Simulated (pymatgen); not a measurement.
# Replacing V by Nb in V₅Sb₄: what the powder lines tell

V₅Sb₄ (space group I4/m, No. 87), a = 9.860 Å and c = 3.468 Å (computed by DFT). Kinematic patterns for neutrons of 2.41 Å, with 30 % of the V atoms replaced at random by Nb. Each pattern is scaled to its strongest line.

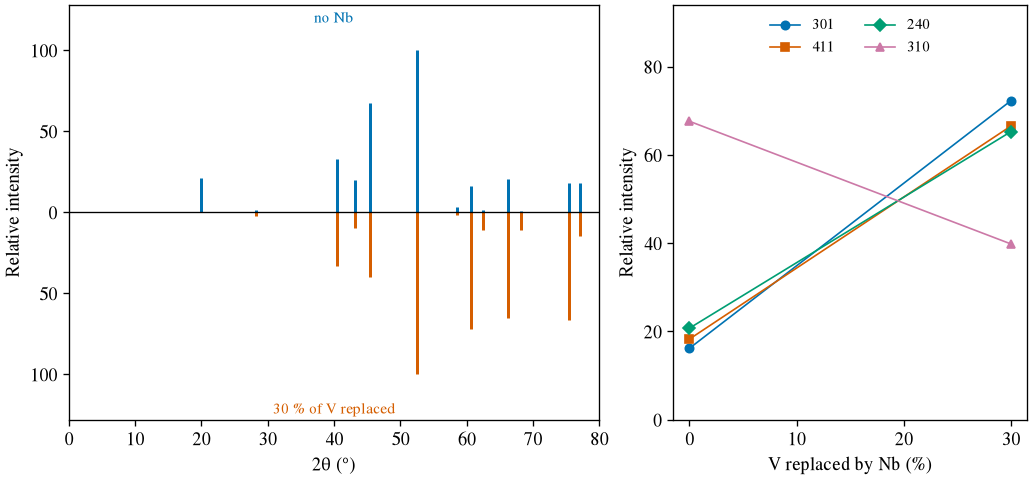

(301) at 60.68° changes most, from 16 % of the strongest line to 72 %. The cell was kept fixed, so the lines stay where they are; in a real solid solution the lattice constants would change too and shift them. Whether V₅Sb₄ takes this structure at room conditions isn't tested here.

Measured cost of the runs behind these results (pymatgen, neutron powder pattern, V5Sb4): 2 runs, 1.5 s each, on 1 thread of Arm Neoverse V1, shared host.
